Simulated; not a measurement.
# HfTi3N4: what a guessed cell relaxes into, part 2 of 3

The task: take a trial cell of HfTi3N4 to zero force and stress.

DFT PBE, scalar-relativistic, plane waves, PAW. The steps go on from the part before.

## Step 3: Coarse relaxation

File input.yaml:

```yaml
crystal:
  lattice:
    - [4.69621649, 0.0, 0.0]
    - [0.0, 4.69621649, 0.0]
    - [0.0, 0.0, 4.69621649]
  atoms:
    - { symbol: Hf, position: [0.0, 0.0, 0.0] }
    - { symbol: Ti, position: [0.5, 0.0, 0.5], spin: 1.0 }
    - { symbol: Ti, position: [0.0, 0.5, 0.5], spin: 1.0 }
    - { symbol: Ti, position: [0.5, 0.5, 0.0], spin: 1.0 }
    - { symbol: "N", position: [0.5, 0.5, 0.5] }
    - { symbol: "N", position: [0.0, 0.5, 0.0] }
    - { symbol: "N", position: [0.5, 0.0, 0.0] }
    - { symbol: "N", position: [0.0, 0.0, 0.5] }
basis:
  ecutwfc: 420
kpoints:
  mp_grid: { grid: [4, 4, 4] }
hamiltonian:
  xc: pbe
scf:
  occupations: { method: gaussian, width: 0.1 }
  lower_state_search: "off"
output:
  forces: true
  stress: true
  eigenvalues: true
  populations: true
magnetization:
  spin_polarized: true
relax:
  adjacent_minimum: "off"
  f_tol: 0.04
  max_steps: 70
  cell: { stress_tol: 0.4 }
```

Command:

```console
$ dft run input.yaml --threads 1 --pin off --max-ram 2560MiB --backend cpu --events-out ev --progress --plain --runs-dir out
```

What it wrote:

```text
Warning: RAYON_NUM_THREADS=1 ignored (pool sized by the plan → 1); use --threads N
Engine: dft, aarch64-unknown-linux-gnu
Pseudopotentials: kind: paw
Pseudopotential: Hf, paw, valence charge 26, recommended cutoff 420 eV (normal), Hf.paw
Pseudopotential: Ti, paw, valence charge 12, recommended cutoff 420 eV (normal), Ti.paw
Pseudopotential: N, paw, valence charge 5, recommended cutoff 420 eV (normal), N.paw
Functional definition: PBE
  parameter kappa = 0.804
  parameter beta = 0.06672455060314922
  exchange = pbe_x(kappa = kappa, mu = beta*pi^2/3)
  correlation = pbe_c(beta = beta)
Crystal: 8 atoms, lattice volume = 103.572 Å³
Basis set: ecut = 420 eV, 2007 PW (Γ), exchange–correlation on 64×64×64 points (8 copies of the dense FFT grid, shifted against one another)
Bands: 51, of which v1, the nominal top of the filled ones, is band 41 counted from 1 (40 counted from 0)
Symmetry: 48 space group operations
Space group: Pm-3m (ITA 221), of the structure as read, at distance tolerance 4.7e-5 Å
Magnetic group: BNS 221.92 (UNI 1594), of the structure as read, at distance tolerance 4.7e-5 Å
k-points: 10 of 64
Non-local potential: Hf, projectors of the file, l = 0: 3, l = 1: 2, l = 2: 2, l = 3: 3
Non-local potential: Ti, projectors of the file, l = 0: 3, l = 1: 2, l = 2: 3, l = 3: 1
Non-local potential: N, projectors of the file, l = 0: 2, l = 1: 2, l = 2: 1
PAW form: soft (Blöchl's): semilocal exchange-correlation on the pseudo side does not see the compensation charge
PAW one-centre angular grid: Hf, 590 points (default); XC on 64 Gauss nodes
PAW one-centre angular grid: Ti, 590 points (default); XC on 64 Gauss nodes
PAW one-centre angular grid: N, 110 points (default); XC on 64 Gauss nodes
Initial density: superposition of atomic densities (chi_scale 0.1, normalization cell, long waves kept (reshape's long-wave potential 0.02 eV rms))
Starting moments: Σ|m| = 3 μB on 3 of 8 sites
Initial wavefunctions: pseudopotential atomic-orbital guess
Functional: x = pbe(κ = 0.804, μ = 0.2195149727645171), c = pbe(β = 0.06672455060314922)
SCF iter   1: F=—  HF=-24767.575421 eV  |F-HF|=—  |Δ(HF+E_count)|=         —  Δρ=6.48e-2 (↑6.48e-2 ↓3.05e-2)  dr2=9.95e0  dr2_m=1.21e0  M=0.695 μB ∫|m|=1.133 μB  β_m=0.30  ethr=3.10e-3  ⟨swp⟩=4.2  Hψ=2995  notcnv=0
preconditioner: auto → Kerker (q_TF=auto, 2.624 Å⁻¹)  [metal: Δε(μ)=0.067 eV  Ē_g=10.532 eV  σ=0.100 eV  W_gap=0.33  n_scr=26 (ndim 8)  ℏωp=25.8 eV  f_vac=0.000  D(μ)=3.08/eV (n_scr^D=26)]
spin=Collinear: Kerker preconditioning applied to the charge; magnetization (m = ρ↑ − ρ↓) channel mixes plain (no charge-response kernel on spin).
SCF iter   2: F=—  HF=-24766.611333 eV  |F-HF|=—  |Δ(HF+E_count)|=   9.64e-1  Δρ=3.37e-2 (↑3.37e-2 ↓2.50e-2)  dr2=1.75e0  dr2_m=5.27e-1  M=0.855 μB ∫|m|=1.175 μB  β_m=0.30  ethr=3.10e-3  ⟨swp⟩=3.8  Hψ=1925  notcnv=0  defer=46
SCF iter   3: F=—  HF=-24766.497604 eV  |F-HF|=—  |Δ(HF+E_count)|=   1.14e-1  Δρ=2.20e-2 (↑1.94e-2 ↓2.20e-2)  dr2=3.23e-1  dr2_m=2.98e-1  M=0.771 μB ∫|m|=1.072 μB  β_m=0.30  ethr=2.13e-3  ⟨swp⟩=2.4  Hψ=1239  notcnv=0  defer=46
SCF iter   4: F=—  HF=-24766.532314 eV  |F-HF|=—  |Δ(HF+E_count)|=   3.47e-2  Δρ=1.58e-2 (↑1.36e-2 ↓1.58e-2)  dr2=4.68e-2  dr2_m=1.95e-1  M=0.641 μB ∫|m|=0.929 μB  β_m=0.30  ethr=3.94e-4  ⟨swp⟩=2.2  Hψ=2143  notcnv=0  defer=46
SCF iter   5: F=—  HF=-24766.563668 eV  |F-HF|=—  |Δ(HF+E_count)|=   3.14e-2  Δρ=1.19e-2 (↑1.10e-2 ↓1.19e-2)  dr2=1.33e-2  dr2_m=1.22e-1  M=0.563 μB ∫|m|=0.826 μB  β_m=0.30  ethr=5.71e-5  ⟨swp⟩=2.0  Hψ=1822  notcnv=0  defer=42
SCF iter   6: F=—  HF=-24766.584797 eV  |F-HF|=—  |Δ(HF+E_count)|=   2.11e-2  Δρ=9.37e-3 (↑9.37e-3 ↓9.06e-3)  dr2=3.36e-3  dr2_m=7.97e-2  M=0.489 μB ∫|m|=0.731 μB  β_m=0.30  ethr=1.62e-5  ⟨swp⟩=2.0  Hψ=1762  notcnv=0  defer=42
SCF iter   7: F=—  HF=-24766.596571 eV  |F-HF|=—  |Δ(HF+E_count)|=   1.18e-2  Δρ=7.62e-3 (↑7.62e-3 ↓7.29e-3)  dr2=3.45e-4  dr2_m=5.26e-2  M=0.425 μB ∫|m|=0.648 μB  β_m=0.30  ethr=4.09e-6  ⟨swp⟩=2.2  Hψ=1594  notcnv=0  defer=42
SCF iter   8: F=—  HF=-24766.605365 eV  |F-HF|=—  |Δ(HF+E_count)|=   8.79e-3  Δρ=6.12e-3 (↑6.12e-3 ↓6.04e-3)  dr2=3.72e-5  dr2_m=3.51e-2  M=0.373 μB ∫|m|=0.576 μB  β_m=0.30  ethr=4.21e-7  ⟨swp⟩=2.2  Hψ=1809  notcnv=0  defer=42
Mixer restart at iter 8: flushing history
spin-set hold released at iteration 8 (site moments contracting): the magnetisation degrees of freedom join the quasi-Newton model from the next iteration; the mixer history was flushed
SCF iter   9: F=—  HF=-24766.611309 eV  |F-HF|=—  |Δ(HF+E_count)|=   5.94e-3  Δρ=5.06e-3 (↑5.06e-3 ↓4.92e-3)  dr2=5.28e-5  dr2_m=2.36e-2  M=0.331 μB ∫|m|=0.515 μB  β_m=0.48  ethr=4.54e-8  ⟨swp⟩=2.6  Hψ=1878  notcnv=0  defer=42
SCF iter  10: F=—  HF=-24766.623920 eV  |F-HF|=—  |Δ(HF+E_count)|=   1.26e-2  Δρ=1.69e-3 (↑1.43e-3 ↓1.69e-3)  dr2=1.17e-4  dr2_m=2.31e-3  M=0.188 μB ∫|m|=0.284 μB  β_m=0.77  ethr=4.54e-8  ⟨swp⟩=3.3  Hψ=2250  notcnv=0  defer=42
SCF iter  11: F=—  HF=-24766.626259 eV  |F-HF|=—  |Δ(HF+E_count)|=   2.34e-3  Δρ=7.27e-4 (↑7.27e-4 ↓3.95e-4)  dr2=2.13e-4  dr2_m=2.84e-4  M=0.099 μB ∫|m|=0.146 μB  β_m=0.83  ethr=4.54e-8  ⟨swp⟩=3.0  Hψ=2167  notcnv=0  defer=42
SCF iter  12: F=—  HF=-24766.626669 eV  |F-HF|=—  |Δ(HF+E_count)|=   4.10e-4  Δρ=4.45e-4 (↑2.43e-4 ↓4.45e-4)  dr2=9.39e-5  dr2_m=1.05e-4  M=0.064 μB ∫|m|=0.092 μB  β_m=0.90  ethr=4.54e-8  ⟨swp⟩=2.6  Hψ=1944  notcnv=0  defer=42
SCF iter  13: F=—  HF=-24766.626921 eV  |F-HF|=—  |Δ(HF+E_count)|=   2.52e-4  Δρ=8.56e-5 (↑8.56e-5 ↓7.98e-5)  dr2=2.08e-6  dr2_m=6.04e-6  M=0.014 μB ∫|m|=0.018 μB  β_m=0.95  ethr=4.54e-8  ⟨swp⟩=2.7  Hψ=1915  notcnv=0  defer=40
SCF iter  14: F=—  HF=-24766.626535 eV  |F-HF|=—  |Δ(HF+E_count)|=   3.86e-4  Δρ=4.41e-5 (↑4.41e-5 ↓3.84e-5)  dr2=3.47e-6  dr2_m=9.06e-7  M=0.004 μB ∫|m|=0.006 μB  β_m=0.86  ethr=2.54e-9  ⟨swp⟩=2.5  Hψ=1854  notcnv=0  defer=40
SCF iter  15: F=—  HF=-24766.626536 eV  |F-HF|=—  |Δ(HF+E_count)|=   1.27e-6  Δρ=1.59e-5 (↑1.34e-5 ↓1.59e-5)  dr2=6.10e-8  dr2_m=1.79e-7  M=0.001 μB ∫|m|=0.002 μB  β_m=0.85  ethr=1.22e-10  ⟨swp⟩=8.8  Hψ=4877  notcnv=0
iter 16 did not close the SCF: its close was put off for a magnetic moment that had not settled (scf_convergence_deferred on its scf_iter line)
SCF iter  16: F=-24766.626537 eV  HF=-24766.626537 eV  |F-HF|=4.29e-8  |Δ(HF+E_count)|=   2.34e-7  Δρ=6.12e-6 (↑6.12e-6 ↓6.07e-6)  dr2=5.85e-8  dr2_m=1.99e-8  M=-0.000 μB ∫|m|=0.001 μB  β_m=0.80  ethr=7.44e-11  ⟨swp⟩=5.1  Hψ=3693  notcnv=0
iter 17 did not close the SCF: its close was put off for a magnetic moment that had not settled (scf_convergence_deferred on its scf_iter line)
SCF iter  17: F=-24766.626537 eV  HF=-24766.626537 eV  |F-HF|=1.47e-9  |Δ(HF+E_count)|=   2.76e-8  Δρ=2.99e-6 (↑2.62e-6 ↓2.99e-6)  dr2=7.39e-9  dr2_m=5.93e-9  M=-0.000 μB ∫|m|=0.001 μB  β_m=0.89  ethr=7.14e-11  ⟨swp⟩=1.6  Hψ=2952  notcnv=0
iter 18 did not close the SCF: its close was put off for a magnetic moment that had not settled (scf_convergence_deferred on its scf_iter line)
SCF iter  18: F=-24766.626537 eV  HF=-24766.626537 eV  |F-HF|=2.89e-9  |Δ(HF+E_count)|=   1.29e-8  Δρ=1.48e-6 (↑1.48e-6 ↓1.39e-6)  dr2=3.36e-9  dr2_m=1.11e-9  M=-0.000 μB ∫|m|=0.000 μB  β_m=0.91  ethr=9.01e-12  ⟨swp⟩=1.0  Hψ=2906  notcnv=0
SCF iter  19: F=-24766.626537 eV  HF=-24766.626537 eV  |F-HF|=3.57e-10  |Δ(HF+E_count)|=   1.58e-9  Δρ=4.23e-7 (↑3.18e-7 ↓4.23e-7)  dr2=3.56e-10  dr2_m=5.74e-11  M=-0.000 μB ∫|m|=0.000 μB  ethr=4.10e-12  ⟨swp⟩=1.0  Hψ=2826  notcnv=0
WARN: the starting moments were not kept: the SCF closed with an absolute magnetisation of 2.7e-5 μB, where they sum to 3 μB in size (3 sites). That is at most 0.1 of that sum. Measured as dr2_m measures the in/out step, that magnetisation stands 4.9e-11 eV from none, at or under the dr2_threshold of 1.0e-7 eV: it is no larger than a step whose dr2_m would equal this threshold. The system may hold no moment; this SCF shows only that its start led to no more than that. To try another start: raise the starting moments (crystal.atoms[].spin, magnetization.per_species, magnetization.initial_magnetization, or on a non-collinear deck that types none of these the spinor_matrix: blocks that start its atoms; where the total moment is fixed, keep their sum and leave initial_magnetization as it is; typed ones take the place of any that the run laid by itself, positive ones on a crystal's lanthanoids without a Hubbard term where scf.initial_density.shell_occupations: [] is typed) or, if the notice of its spin-set hold's release reads "site moments contracting" or "site moments show no strong build", lengthen the hold (scf.mixing.spin_hold: { on: { confirm: 4 } }). Each may lead to a state that holds a moment. A second SCF, from the converged charge density, with the starting moments and any scf.initial_density.shell_occupations laid on it anew, would have followed, and was not run: the deck does not ask for one (magnetization.retry_lost_moments is false, the default). To let it run, set magnetization.retry_lost_moments: true and run the deck again, where that key's refused combinations let it; where memory then withholds it, that run's warning says so.
SCF 1 converged in 19 iterations: F = -24766.626537 eV  dr2 = 3.56e-10
relax step   1: F+E_penalty+E_count = -24766.62653676 eV  Δ(F+E_penalty+E_count) = +0.000e0 eV  max|allowed force component| = 3.795e-29 eV/Å  Δτ_max = 0.0000 Å  P = -38.134 GPa  Ω = 103.572 Å³  (19 SCF iters, dr2 threshold 1.00e-7 eV, accepted)
[... 25 lines left out ...]
relax step   2: F+E_penalty+E_count = -24769.36071636 eV  Δ(F+E_penalty+E_count) = -2.734e0 eV  max|allowed force component| = 1.060e-29 eV/Å  Δτ_max = 0.0000 Å  P = -18.857 GPa  Ω = 89.151 Å³  energy of the carried Pulay correction = +3.456e-2 eV  (12 SCF iters, dr2 threshold 8.00e-7 eV, accepted)
[... 21 lines left out ...]
relax step   3: F+E_penalty+E_count = -24769.71730576 eV  Δ(F+E_penalty+E_count) = -3.566e-1 eV  max|allowed force component| = 1.208e-29 eV/Å  Δτ_max = 0.0000 Å  P = +12.524 GPa  Ω = 78.506 Å³  energy of the carried Pulay correction = +6.359e-2 eV  (11 SCF iters, dr2 threshold 8.00e-7 eV, accepted)
[... 19 lines left out ...]
relax step   4: F+E_penalty+E_count = -24769.83302059 eV  Δ(F+E_penalty+E_count) = -1.157e-1 eV  max|allowed force component| = 9.713e-30 eV/Å  Δτ_max = 0.0000 Å  P = -1.588 GPa  Ω = 82.434 Å³  energy of the carried Pulay correction = +5.249e-2 eV  (10 SCF iters, dr2 threshold 8.00e-7 eV, accepted)
[... 19 lines left out ...]
relax step   5: F+E_penalty+E_count = -24769.83685087 eV  Δ(F+E_penalty+E_count) = -3.830e-3 eV  max|allowed force component| = 1.731e-29 eV/Å  Δτ_max = 0.0000 Å  P = -0.008 GPa  Ω = 81.942 Å³  energy of the carried Pulay correction = +5.386e-2 eV  (9 SCF iters, dr2 threshold 8.00e-7 eV, accepted)
[... 13 lines left out ...]
relax step   6: F+E_penalty+E_count = -24769.81318292 eV  Δ(F+E_penalty+E_count) = +2.367e-2 eV  max|allowed force component| = 1.122e-29 eV/Å  Δτ_max = 0.0000 Å  P = -0.383 GPa  Ω = 81.942 Å³  stress off target by 3.83e-1 GPa  SCF on the basis re-selected at this cell (its energy is not comparable with the rows above)  (6 SCF iters)
basis re-selected at this cell: Δ(F+E_penalty+E_count) = +2.367e-2 eV, ΔP = -0.376 GPa vs the last step (what re-selecting the basis moved, of the pressure what is left beyond the Pulay correction that the steps carried, after the strain that the cell walked since its last selection, with what the two solves' SCF thresholds leave and, on support functions, any second-order correction that the steps lacked; it is no measure of the basis error at this ecutwfc). The dense FFT grid was sized anew with the basis: this SCF ran on 30×30×30 points, the steps before it on 32×32×32, so part of this shift can come from that change (see relax.cell in the input reference). This SCF's stress stands 3.83e-1 GPa from its target on what of the cell is left free (relax.cell.stress_tol is 4.00e-1 GPa) and its largest allowed force component is 1.12e-29 eV/Å (relax.f_tol is 4.00e-2 eV/Å): within both
SCF converged after 6 iterations
Magnetization: 0.0000 μB (41.0000 up, 41.0000 down)
Absolute magnetization: 0.0000 μB (∫|ρ↑−ρ↓|, with the PAW one-centre terms)
Spin contamination: 0.0000 ħ² per cell (⟨S²⟩ above its minimum at these occupations)
Per-site moments (μB) at R_I (Å): [(6.146511563037315e-8, 0.8958369095299628), (4.994750107899447e-6, 0.8958369095299628), (4.994750107600079e-6, 0.8958369095299628), (4.9947501076213965e-6, 0.8958369095299628), (-7.112331817451477e-7, 0.8958369095299628), (-7.58736773996986e-7, 0.8958369095299628), (-7.587367740797418e-7, 0.8958369095299628), (-7.587367740676615e-7, 0.8958369095299628)]
Free energy (F): -24769.813183 eV
Harris-Foulkes:  -24769.813183 eV  (|F-HF|=5.35e-10)
Internal energy: -24769.793962 eV  (E = F + TS)
E sigma→0 (E₀):  -24769.803573 eV
Entropy (-TS):   -0.019220 eV (-2.403 meV/atom)
Fermi energy:    18.454290 eV
--- Per-component energies (eV) ---
  E_band       = -171.040880
  E_kinetic    = 1773.490642
  E_local      = -7909.161810  (includes V_loc(G=0)·N_el)
  E_nonlocal   = -1042.588284
  E_hartree    = 3560.001064
  E_xc         = -840.451504
  E_vxc        = -948.257518  (∫ρ·V_xc dr)
  E_paw        = -10578.120571  (= ΣΔE_a)
  E_vpaw       = 835.475563  (= ΣTr[D̂ρ^β])
  E_aug_tail   = 0.000765  (compensation charges beyond the density's cutoff)
  E_ewald      = -9732.964264
  E_smearing   = -0.019220  (= −TS)
  E_closure    = 0.000000  (closes the sum)
  Σ components = -24769.813183   (vs F -24769.813183, Δ=0.00e0)
--- Forces (eV/Å), atoms counted from 1 ---
  atom   1  Hf     0.00000000     0.00000000    -0.00000000
  atom   2  Ti     0.00000000    -0.00000000    -0.00000000
  atom   3  Ti    -0.00000000     0.00000000    -0.00000000
  atom   4  Ti     0.00000000     0.00000000     0.00000000
  atom   5  N     -0.00000000     0.00000000    -0.00000000
  atom   6  N     -0.00000000    -0.00000000     0.00000000
  atom   7  N      0.00000000     0.00000000     0.00000000
  atom   8  N     -0.00000000    -0.00000000     0.00000000
  max |Σ_I F_I| component: 1.96e-29 eV/Å
--- Stress (GPa, compression-positive) ---
       -0.383205      -0.000000       0.000000
       -0.000000      -0.383205      -0.000000
        0.000000      -0.000000      -0.383205
  P = ⅓ Tr σ = -0.3832 GPa (-3.832 kbar)
--- Band table (eV; the first three rows and the last of 20) ---
  k-point 0 ↑: bands = ["-43.5909", "-39.3308", "-39.2605", "-39.2605", "-15.7556", "-15.7556", "-15.7556", "-15.5633", "-15.5633", "-15.5633", "-15.4485", "-15.4485", "-15.4485", "-12.4593", "-12.4593", "-12.4593", "1.5127", "2.6738", "2.6738", "3.1657", "6.4939", "6.4939", "6.4939", "6.5228", "6.5228", "6.5228", "6.5338", "12.9807", "12.9807", "12.9807", "15.1257", "15.1257", "15.1257", "15.4807", "15.4807", "15.4807", "15.5953", "15.5953", "15.5953", "16.3965", "16.3965", "16.3965", "18.0255", "18.0255", "18.0255", "19.2119", "19.2119", "20.0046", "20.5791", "20.5791", "20.6773"]
[... 3 lines left out ...]
--- Relaxed structure (5 steps of the walk, 5 accepted, 1 SCFs on fresh bases) ---
  F+E_penalty+E_count = -24769.81318292 eV   max|allowed force component| = 1.122e-29 eV/Å   (the final SCF, on the basis selected at the relaxed cell)
  cell:  # Å, volume = 81.9417 Å³
    - [4.343451682569516, 2.9250061030381145e-33, 3.498772732303479e-33]
    - [1.384262147528326e-33, 4.343451682569516, 0.0]
    - [-8.66668474974256e-34, 0.0, 4.343451682569516]
  atoms:
    - { symbol: Hf, position: [1.005398491808005e-37, 2.8003059666300235e-38, -2.2527601055919989e-38] }
    - { symbol: Ti, position: [0.5, 9.475150722172708e-38, 0.5] }
    - { symbol: Ti, position: [4.0466246378007547e-38, 0.5, 0.5] }
    - { symbol: Ti, position: [0.5, 0.5, 4.171777957180315e-39] }
    - { symbol: N, position: [0.5, 0.5, 0.5] }
    - { symbol: N, position: [4.380366882455482e-38, 0.5, 1.0846622728383318e-38] }
    - { symbol: N, position: [0.5, -2.539569840016299e-38, 4.171777970095114e-39] }
    - { symbol: N, position: [3.3791401678634984e-38, 3.467790441329231e-38, 0.5] }
--- Löwdin populations: 8 sites ---
  site symbol       q [e]    m [muB]
     0     Hf     25.3205     0.0000
     1     Ti     11.1205     0.0000
     2     Ti     11.1205     0.0000
     3     Ti     11.1205     0.0000
     4      N      5.8189    -0.0000
     5      N      5.7495    -0.0000
     6      N      5.7495    -0.0000
     7      N      5.7495    -0.0000
  spilling = 0.003057 (of n_electrons = 82.000000)
```

It took 69 s on 1 thread of Arm Neoverse V1, shared host; peak memory 0.45 GiB.

The steps of the relaxation:

```csv
step,energy from step 1 (eV/cell),largest force component (eV/Å),pressure (GPa),volume (Å³)
1,0.0000,0.0000,-38.13,103.57
2,-2.7342,0.0000,-18.86,89.15
3,-3.0908,0.0000,12.52,78.51
4,-3.2065,0.0000,-1.59,82.43
5,-3.2103,0.0000,-0.01,81.94
6,-3.1866,0.0000,-0.38,81.94
```

Step 1 is the start. Step 6 repeats the geometry before it on a plane-wave basis chosen anew for that cell, so its energy need not be comparable with the rows above.

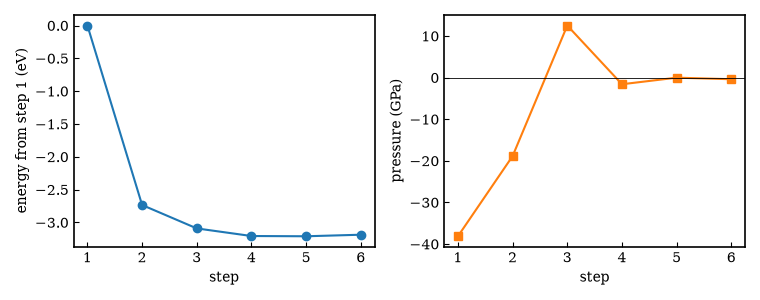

Energy and pressure along the relaxation.

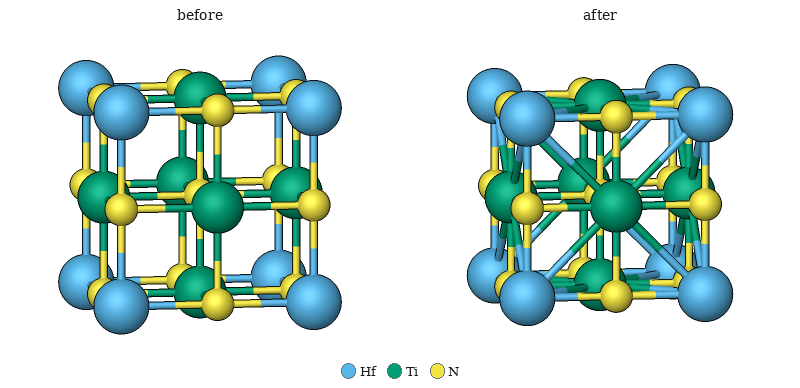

The structure before (left) and after (right) the relaxation, drawn at the same scale.

|  | before | after | change |
| --- | --- | --- | --- |
| a (Å) | 4.696 | 4.343 | -7.5 % |
| b (Å) | 4.696 | 4.343 | -7.5 % |
| c (Å) | 4.696 | 4.343 | -7.5 % |
| volume (Å³/atom) | 12.95 | 10.24 | -20.9 % |
| shortest distance (Å) | 2.348 | 2.172 | -7.5 % |
| space group (0.01 Å) | Pm-3m | Pm-3m | same |

Forces and stress were held to the start's 48 operations: a distortion of lower symmetry was not tested.

By site:

| atom | Löwdin electrons |
| --- | --- |
| Hf1 | 25.32 |
| Ti2 | 11.12 |
| Ti3 | 11.12 |
| Ti4 | 11.12 |
| N5 | 5.82 |
| N6 | 5.75 |
| N7 | 5.75 |
| N8 | 5.75 |

The Löwdin counts miss 0.25 of the 82 electrons, which the atomic orbitals do not span, so they are no charges.

(Part 2 of 3 ends here.)
